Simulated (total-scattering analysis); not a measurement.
# The surroundings of an atom in glassy 80SiO₂–20Li₂O (mol %)

600 atoms of glassy 80SiO₂–20Li₂O (mol %) at 300 K were simulated by classical molecular dynamics, Morse and Coulomb pair potential with partial charges (Pedone, Malavasi, Menziani, Cormack and Segre, J. Phys. Chem. B 110, 11780 (2006)). The density is 2.74 g/cm³, the mean pressure 4.9 GPa. All curves are averages over 8.0 ps. How it was made: 600 atoms placed at random at 2.2 g/cm³, melted at 3500 K for 8 ps, cooled at 200 K/ps. So fast a quench leaves no time for crystals.

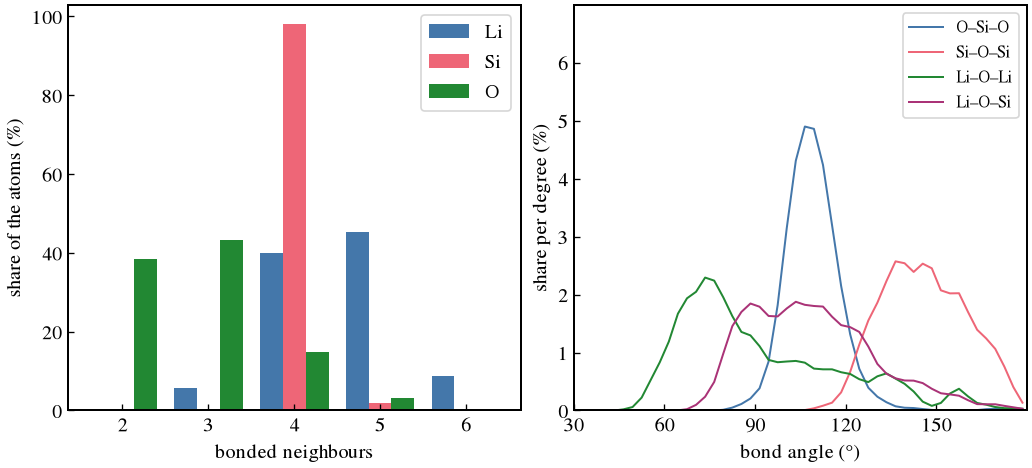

Two atoms count as bonded up to 2.06 Å for Si–O and 2.66 Å for Li–O, each the first minimum of its pair function. 45 % of the Li atoms have five neighbours (4.57 on average). Nearly all Si atoms have four neighbours. 43 % of the O atoms have three neighbours (2.82 on average). The O–Si–O angle is most often about 108°, near the 109.5° in a regular tetrahedron. The Si–O–Si angle is most common between 134° and 152°. The Li–O–Li angle is most often about 74°. By bridging oxygens the silicon atoms divide into 6 % Q², 38 % Q³ and 56 % Q⁴, the groups that ²⁹Si NMR tells apart. 22 % of the oxygen atoms are bound to one network former alone (non-bridging). Of the rings in the network, those of five are the most common (30 %).

Run time: 50 s on 1 thread of Arm Neoverse V2, shared host (LAMMPS, dynamics of 19614 steps in all, Li82Si159O359, 600 atoms).
